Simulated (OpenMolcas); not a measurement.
## Fe⁴⁺: multiconfigurational calculation

- system: Fe⁴⁺, among 8 point charges of −0.75 e at 1.82 Å, cube (Oh), whose field is part of the energies.
- method: state-averaged SS-CASPT2, IPEA shift 0.25, imaginary shift 0.1 hartree, closed shells 3s 3p correlated, active space 4 electrons in the shell 3d, basis ANO-RCC-VTZP, DKH2 scalar Hamiltonian, spin-orbit coupling by RASSI with atomic mean-field integrals (OpenMolcas)

## Input
```
&GATEWAY
Coord
1

Fe 0.0 0.0 0.0
Basis=ANO-RCC-VTZP
Group=XYZ
NoMove
AngMom=0.0 0.0 0.0
AMFI
XField
4 Angstrom 0
1.050777 1.050777 1.050777 -0.750000
1.050777 1.050777 -1.050777 -0.750000
1.050777 -1.050777 1.050777 -0.750000
1.050777 -1.050777 -1.050777 -0.750000
&SEWARD
&RASSCF
FileOrb=start.orb
Symmetry=1
Spin=5
nActEl=4 0 0
Inactive=3 6
Ras2=5 0
CIRoot=5 5 1
SDav=5
CIMx=300
Iter=120 100
PrWF=0.3
OrbListing=Nothing
MaxOrb=0
>>> COPY $Project.JobIph JOB001
&RASSCF
FileOrb=start.orb
Symmetry=1
Spin=3
nActEl=4 0 0
Inactive=3 6
Ras2=5 0
CIRoot=45 45 1
SDav=45
CIMx=300
Iter=120 100
PrWF=0.3
OrbListing=Nothing
MaxOrb=0
>>> COPY $Project.JobIph JOB002
&RASSCF
FileOrb=start.orb
Symmetry=1
Spin=1
nActEl=4 0 0
Inactive=3 6
Ras2=5 0
CIRoot=50 50 1
SDav=50
CIMx=300
Iter=120 100
PrWF=0.3
OrbListing=Nothing
MaxOrb=0
>>> COPY $Project.JobIph JOB003
&RASSI
NrOfJobIphs=3 5 45 50
1 2 3 4 5
1 2 3 4 5 6 7 8 9 10 11 12 13 14 15 16 17 18 19 20 21 22 23 24 25 26 27
28 29 30 31 32 33 34 35 36 37 38 39 40 41 42 43 44 45
1 2 3 4 5 6 7 8 9 10 11 12 13 14 15 16 17 18 19 20 21 22 23 24 25 26 27
28 29 30 31 32 33 34 35 36 37 38 39 40 41 42 43 44 45 46 47 48 49 50
IphNames
JOB001
JOB002
JOB003
EJob
SpinOrbit
DIPRint=1.0
SOCoupling=1000.0
Subsets=2
Property=9
'ANGMOM' 1 'ANGMOM' 2 'ANGMOM' 3 'MLTPL  1' 1 'MLTPL  1' 2 'MLTPL  1' 3
'AMFI' 1 'AMFI' 2 'AMFI' 3
SOProperty=3
'ANGMOM' 1 'ANGMOM' 2 'ANGMOM' 3
>>> COPY JOB001 $Project.JobIph
&CASPT2
Multistate=5 1 2 3 4 5
NoMult
Frozen=2 3
IPEA=0.25
Imaginary=0.1
MaxIter=60
WThr=0.0 0.3 0.05
PrWF=0.5
NoMix
>>> COPY JOB002 $Project.JobIph
&CASPT2
Multistate=45 1 2 3 4 5 6 7 8 9 10 11 12 13 14 15 16 17 18 19 20 21 22
23 24 25 26 27 28 29 30 31 32 33 34 35 36 37 38 39 40 41 42 43 44 45
NoMult
Frozen=2 3
IPEA=0.25
Imaginary=0.1
MaxIter=60
WThr=0.0 0.3 0.05
PrWF=0.5
NoMix
>>> COPY JOB003 $Project.JobIph
&CASPT2
Multistate=50 1 2 3 4 5 6 7 8 9 10 11 12 13 14 15 16 17 18 19 20 21 22
23 24 25 26 27 28 29 30 31 32 33 34 35 36 37 38 39 40 41 42 43 44 45 46
47 48 49 50
NoMult
Frozen=2 3
IPEA=0.25
Imaginary=0.1
MaxIter=60
WThr=0.0 0.3 0.05
PrWF=0.5
NoMix
```

The file start.orb holds starting orbitals from an earlier step. A driver script formed the levels outside the program, from RASSI's spin-orbit matrix and the CASPT2 energies (for multi-state variants, the effective Hamiltonian), averaged over the components of each term or state. The log and the time are those of the CASPT2 step.

Run as:
```bash
OMP_NUM_THREADS=1 MOLCAS_MEM=1689 MOLCAS_PROJECT=a pymolcas a.inp > a.log  # once for each step of the input, in one work folder
```

## The program's output (extracts)
```
--- CASPT2 ---
Orbital specifications:
      -----------------------

      Symmetry species                           1   2
                                                ag  au
      Frozen orbitals                            2   3
      Inactive orbitals                          1   3
      Active orbitals                            5   0
      Secondary orbitals                        22  23
      Deleted orbitals                           0   0
      Number of basis functions                 30  29
Type of calculation                        SS-CASPT2
      Fock operator                              state-specific
      IPEA shift                                 0.25
      Real shift                                 0.00
      Imaginary shift                            0.10
      The input orbitals will be transformed to quasi-canonical
Reference energy:       -1274.4803732194
      E2 (Non-variational):      -0.3328750737
      Shift correction:          -0.0000503535
      E2 (Variational):          -0.3329254273
      Total energy:           -1274.8132986467
      Residual norm:              0.0000008877
      Reference weight:           0.96390
      Contributions to the CASPT2 correlation energy
      Active & Virtual Only:         -0.0411138510
      One Inactive Excited:          -0.1701861416
      Two Inactive Excited:          -0.1215750812
Reference energy:       -1274.4803732194
      E2 (Non-variational):      -0.3328492207
      Shift correction:          -0.0000503400
      E2 (Variational):          -0.3328995607
      Total energy:           -1274.8132727801
      Residual norm:              0.0000008791
      Reference weight:           0.96390
      Contributions to the CASPT2 correlation energy
      Active & Virtual Only:         -0.0410979109
      One Inactive Excited:          -0.1701837729
      Two Inactive Excited:          -0.1215675368
::    CASPT2 Root  1     Total energy:  -1274.81329865
::    CASPT2 Root  2     Total energy:  -1274.81327278
::    CASPT2 Root  3     Total energy:  -1274.81330919
::    CASPT2 Root  4     Total energy:  -1274.80697889
::    CASPT2 Root  5     Total energy:  -1274.80704646
--- CASPT2 ---
Orbital specifications:
      -----------------------

      Symmetry species                           1   2
                                                ag  au
      Frozen orbitals                            2   3
      Inactive orbitals                          1   3
      Active orbitals                            5   0
      Secondary orbitals                        22  23
      Deleted orbitals                           0   0
      Number of basis functions                 30  29
Type of calculation                        SS-CASPT2
      Fock operator                              state-specific
      IPEA shift                                 0.25
      Real shift                                 0.00
      Imaginary shift                            0.10
      The input orbitals will be transformed to quasi-canonical
Reference energy:       -1274.3605033596
      E2 (Non-variational):      -0.3388313669
      Shift correction:          -0.0000526662
      E2 (Variational):          -0.3388840331
      Total energy:           -1274.6993873928
      Residual norm:              0.0000003763
      Reference weight:           0.96313
      Contributions to the CASPT2 correlation energy
      Active & Virtual Only:         -0.0440104739
      One Inactive Excited:          -0.1779848575
      Two Inactive Excited:          -0.1168360356
Reference energy:       -1274.3605033596
      E2 (Non-variational):      -0.3390449625
      Shift correction:          -0.0000526815
      E2 (Variational):          -0.3390976440
      Total energy:           -1274.6996010036
      Residual norm:              0.0000003857
      Reference weight:           0.96308
      Contributions to the CASPT2 correlation energy
      Active & Virtual Only:         -0.0440914866
      One Inactive Excited:          -0.1780809501
      Two Inactive Excited:          -0.1168725258
::    CASPT2 Root  1     Total energy:  -1274.69938739
::    CASPT2 Root  2     Total energy:  -1274.69960100
::    CASPT2 Root  3     Total energy:  -1274.69959628
::    CASPT2 Root  4     Total energy:  -1274.69776730
::    CASPT2 Root  5     Total energy:  -1274.69774261
::    CASPT2 Root  6     Total energy:  -1274.69823014
::    CASPT2 Root  7     Total energy:  -1274.69632271
::    CASPT2 Root  8     Total energy:  -1274.69633277
::    CASPT2 Root  9     Total energy:  -1274.69626677
::    CASPT2 Root 10     Total energy:  -1274.69466873
::    CASPT2 Root 11     Total energy:  -1274.69460260
::    CASPT2 Root 12     Total energy:  -1274.69449449
::    CASPT2 Root 13     Total energy:  -1274.69450540
::    CASPT2 Root 14     Total energy:  -1274.69449088
::    CASPT2 Root 15     Total energy:  -1274.68739977
::    CASPT2 Root 16     Total energy:  -1274.68739597
::    CASPT2 Root 17     Total energy:  -1274.68738471
::    CASPT2 Root 18     Total energy:  -1274.68616823
::    CASPT2 Root 19     Total energy:  -1274.68624526
::    CASPT2 Root 20     Total energy:  -1274.68670337
::    CASPT2 Root 21     Total energy:  -1274.68556290
::    CASPT2 Root 22     Total energy:  -1274.67706002
::    CASPT2 Root 23     Total energy:  -1274.67705702
::    CASPT2 Root 24     Total energy:  -1274.67699215
::    CASPT2 Root 25     Total energy:  -1274.67286795
::    CASPT2 Root 26     Total energy:  -1274.67312525
::    CASPT2 Root 27     Total energy:  -1274.67113638
::    CASPT2 Root 28     Total energy:  -1274.67063979
::    CASPT2 Root 29     Total energy:  -1274.67066692
::    CASPT2 Root 30     Total energy:  -1274.67044160
--- CASPT2 ---
Orbital specifications:
      -----------------------

      Symmetry species                           1   2
                                                ag  au
      Frozen orbitals                            2   3
      Inactive orbitals                          1   3
      Active orbitals                            5   0
      Secondary orbitals                        22  23
      Deleted orbitals                           0   0
      Number of basis functions                 30  29
Type of calculation                        SS-CASPT2
      Fock operator                              state-specific
      IPEA shift                                 0.25
      Real shift                                 0.00
      Imaginary shift                            0.10
      The input orbitals will be transformed to quasi-canonical
Reference energy:       -1274.3036654565
      E2 (Non-variational):      -0.3378903465
      Shift correction:          -0.0000491880
      E2 (Variational):          -0.3379395344
      Total energy:           -1274.6416049909
      Residual norm:              0.0000001187
      Reference weight:           0.96407
      Contributions to the CASPT2 correlation energy
      Active & Virtual Only:         -0.0439809786
      One Inactive Excited:          -0.1788345473
      Two Inactive Excited:          -0.1150748206
Reference energy:       -1274.3011397996
      E2 (Non-variational):      -0.3398866708
      Shift correction:          -0.0000504347
      E2 (Variational):          -0.3399371054
      Total energy:           -1274.6410769051
      Residual norm:              0.0000001610
      Reference weight:           0.96354
      Contributions to the CASPT2 correlation energy
      Active & Virtual Only:         -0.0439661983
      One Inactive Excited:          -0.1819718078
      Two Inactive Excited:          -0.1139486647
::    CASPT2 Root  1     Total energy:  -1274.64160499
::    CASPT2 Root  2     Total energy:  -1274.64107691
::    CASPT2 Root  3     Total energy:  -1274.64148001
::    CASPT2 Root  4     Total energy:  -1274.64145205
::    CASPT2 Root  5     Total energy:  -1274.64107517
::    CASPT2 Root  6     Total energy:  -1274.64107109
::    CASPT2 Root  7     Total energy:  -1274.64107329
::    CASPT2 Root  8     Total energy:  -1274.63830597
::    CASPT2 Root  9     Total energy:  -1274.63805848
::    CASPT2 Root 10     Total energy:  -1274.63768208
::    CASPT2 Root 11     Total energy:  -1274.63578837
::    CASPT2 Root 12     Total energy:  -1274.63571027
::    CASPT2 Root 13     Total energy:  -1274.63571992
::    CASPT2 Root 14     Total energy:  -1274.64362956
::    CASPT2 Root 15     Total energy:  -1274.64202645
::    CASPT2 Root 16     Total energy:  -1274.64293087
::    CASPT2 Root 17     Total energy:  -1274.64217197
::    CASPT2 Root 18     Total energy:  -1274.64080502
::    CASPT2 Root 19     Total energy:  -1274.64064918
::    CASPT2 Root 20     Total energy:  -1274.63495587
::    CASPT2 Root 21     Total energy:  -1274.63479060
::    CASPT2 Root 22     Total energy:  -1274.63484737
::    CASPT2 Root 23     Total energy:  -1274.62636838
::    CASPT2 Root 24     Total energy:  -1274.59896707
::    CASPT2 Root 25     Total energy:  -1274.59893708
::    CASPT2 Root 26     Total energy:  -1274.59869538
::    CASPT2 Root 27     Total energy:  -1274.59154451
::    CASPT2 Root 28     Total energy:  -1274.59153964
::    CASPT2 Root 29     Total energy:  -1274.56923776
::    CASPT2 Root 30     Total energy:  -1274.56705165
```

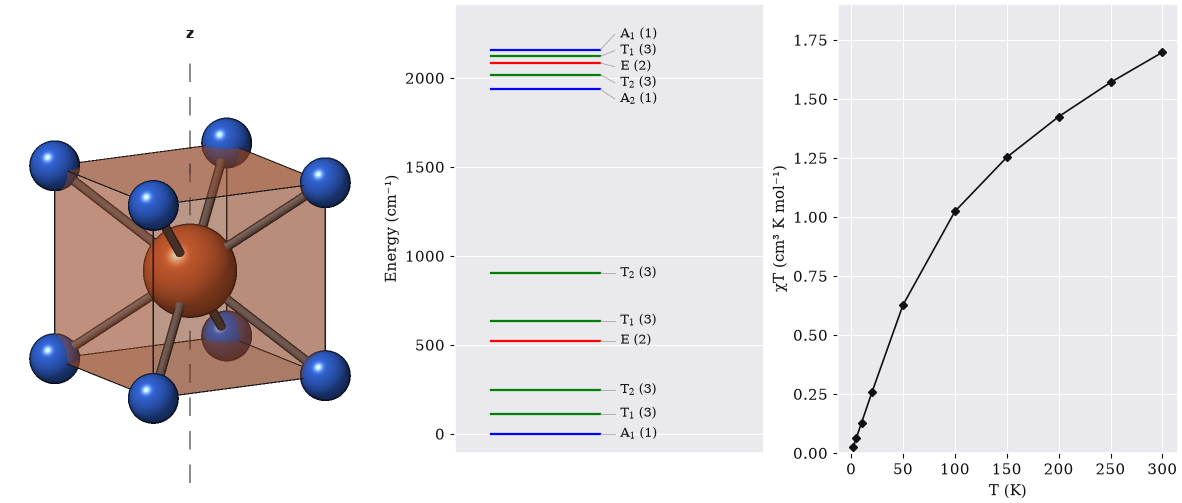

Fe⁴⁺ (3d⁴) among 8 point charges of −0.75 e at 1.82 Å, arranged as: cube (Oh), with its levels and susceptibility. Labels give the representation in O, Td, D4 or D3 as the site allows (double group for half-integer spin) where it could be assigned and, in brackets, the degeneracy; spin-free states, where drawn, share the zero of the spin-orbit levels. Powder susceptibility by Van Vleck's formula. The ground level is A₁, non-degenerate, 100 % from states of spin multiplicity 5. The next level lies at 113 cm⁻¹ (T₁). χT is 0.0256 cm³ K mol⁻¹ at 2 K and 1.70 at 300 K, an effective moment of 3.68 μB.

## Summary

| quantity | value |
| --- | --- |
| outcome | converged |
| energy of the lowest spin-free term | −1274.81329 hartree |
| energy of the lowest spin-orbit level | −1274.81595 hartree |
| CASPT2 correlation energy | −0.3329 hartree |
| largest spread among components of a term | 198.5 cm⁻¹ |
| lowest reference weight | 0.951 |
| hardware | 1 thread of Arm Neoverse N1, 24 GiB of memory available, shared host |
| wall time | 19 s |

## Remarks

The components of ¹T1, which symmetry makes degenerate, are split by 198 cm⁻¹ in CASPT2, and those of 10 more by over 50 cm⁻¹. This is an artefact; the levels of such states rest on averages and are uncertain by about as much. Caveats: point charges lack covalency, field too small at true ligand charges; small active space favours high spin, ground spin may be wrong.
